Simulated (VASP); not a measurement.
# Si2Ni: pressure against volume, fitted and tested on a withheld row

System: Si2Ni, 2 Si and 1 Ni in the cell, space group Fm-3m. From the study “Si2Ni: structure and properties in VASP”.

Method: PBE, DFT+U (Ni d 3 eV), zero-moment start; plane waves and PAW (Si, Ni) (VASP 6.6.1). Settings shared by all rows: PAW datasets (Si, Ni), PAW release PBE 64, 9×9×9 k-mesh, ENCUT 400 eV, ISMEAR 0, SIGMA 0.05 eV. No search among competing phases was made, and a listed structure need not be the one stable at ambient conditions. All values are for a static lattice at zero temperature.

Each row is one run; the cell is scaled evenly and the fractional positions agree within 0.0002.

The table, with one value held back:

```csv
volume (Å³/atom),pressure (GPa)
12.444,10.35
12.709,6.53
12.974,3.26
13.239,0.04
13.503,-2.79
13.768,?
14.033,-7.51
```

What pressure should the row at volume = 13.768 Å³/atom hold? Fit a suitable law to the other rows.

**Law.** The bulk modulus is B = −dP/d ln V, and it changes with volume, so the pressure is fitted as a parabola in u = ln(V/13.239). In symbols, P = c0 + c1 u + c2 u², with pressure in GPa.

**Fit.** Least squares on 6 rows gives c0 = 0.055073, c1 = -147.607 and c2 = 299.621.

```csv
volume (Å³/atom),u,computed,fit,computed − fit
12.444,-0.061928,10.35,10.345,0.005
12.709,-0.040857,6.53,6.586,-0.056
12.974,-0.02022,3.26,3.162,0.098
13.239,0,0.04,0.055,-0.015
13.503,0.019745,-2.79,-2.743,-0.047
14.033,0.058245,-7.51,-7.526,0.016
```

At V = 13.239, where u = 0, the slope gives B = −dP/d ln V = 148 GPa. The fit crosses zero pressure at u = 3.7e-4, V = 13.24 Å³/atom.

**Prediction.** At volume = 13.768 Å³/atom, u = 0.03918, so the law predicts -5.268 GPa. The computed value is -5.26 GPa, 0.008 above the prediction (0.2 % of it). The row lies between fitted rows, so this is an interpolation. The miss is smaller than the rms residual of the fit, 0.051.

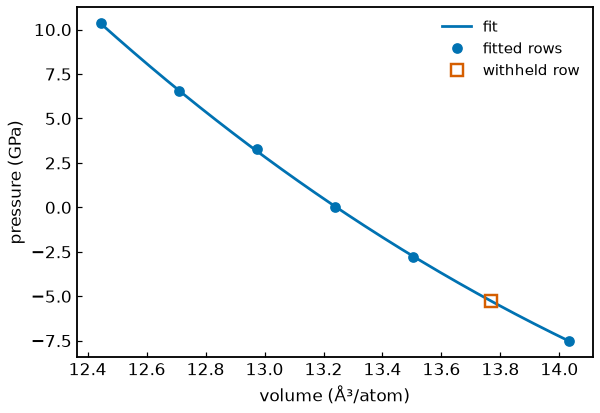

The rows, the fitted law and the withheld row.

Measured cost of this study's runs, whether or not they are used above (VASP, SCF, PBE+U, spin-polarised, Si2Ni, 3 atoms, k-mesh 9×9×9, cutoff 400 eV): 7 runs, 4.4 to 6 s each, on 8 MPI ranks of Intel Xeon 6975P-C (Granite Rapids), shared host.

[Lines on the potential files, build, host, timing and source positions are cut from VASP's logs without a mark.]

[Logs are printed without paths, hosts, clocks, repeated set-up lines and the standing remarks that a program may print on its own settings, such as how far it seeks lower states.]

[Hosts, paths, dates, database ids (printed as entryN), source tags and the programs' standing remarks are cut or masked in the printed files.]

[A measured line is paired with the nearest computed mode of its activity, which favours agreement.]

[In band tables of VASP the shares of atoms and orbitals are scaled to a sum of 1 inside the atoms' spheres.]
